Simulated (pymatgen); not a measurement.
# RbCaH₃: powder lines when the lattice is scaled

RbCaH₃, cubic, space group Pm3̄m (No. 221), with a = 4.547 Å. Kinematic patterns for X-rays of 0.6887 Å, computed for this cell and for copies with all axes scaled by +0.5 % and +1.0 %.

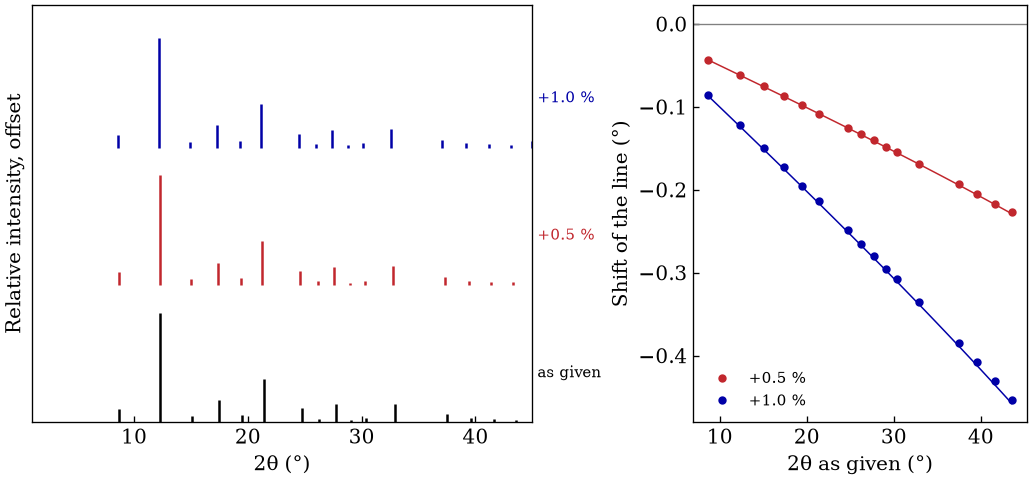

When every axis grows by 1.0 %, (100) at 8.69° moves by −0.09° and (422) at 43.55° by −0.45°. Differentiating Bragg's law gives Δ(2θ) = −2 tan θ · Δd/d (the curves on the right), so the same strain shifts lines at high angles most. That's why lattice constants are best taken from them.

Run times and hardware (pymatgen, X-ray powder pattern, RbCaH3): 3 runs, 2 s each, on 1 thread of Arm Neoverse N1, shared host.
